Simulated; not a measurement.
# Atomic motion in the optical modes of SrO

SrO, hexagonal, space group P6₃/mmc (No. 194), a = 3.472 Å and c = 6.078 Å. Drawn is one of the zone-centre modes. The arrows give direction and relative size of each atom's displacement. Modes computed with LDA by linear response.

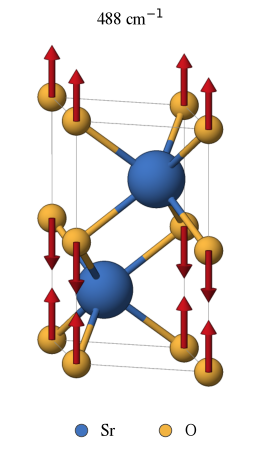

The mode at 488 cm⁻¹: the Sr atoms stay at rest and the O atoms move. It absorbs no infrared light.

SrO normally takes another structure (Fm3̄m).

Measured cost: 20 s on 4 threads of Arm Neoverse V2, shared host (DFPT phonons, LDA, SrO, 4 atoms, k-mesh 6×6×4, cutoff 420 eV).
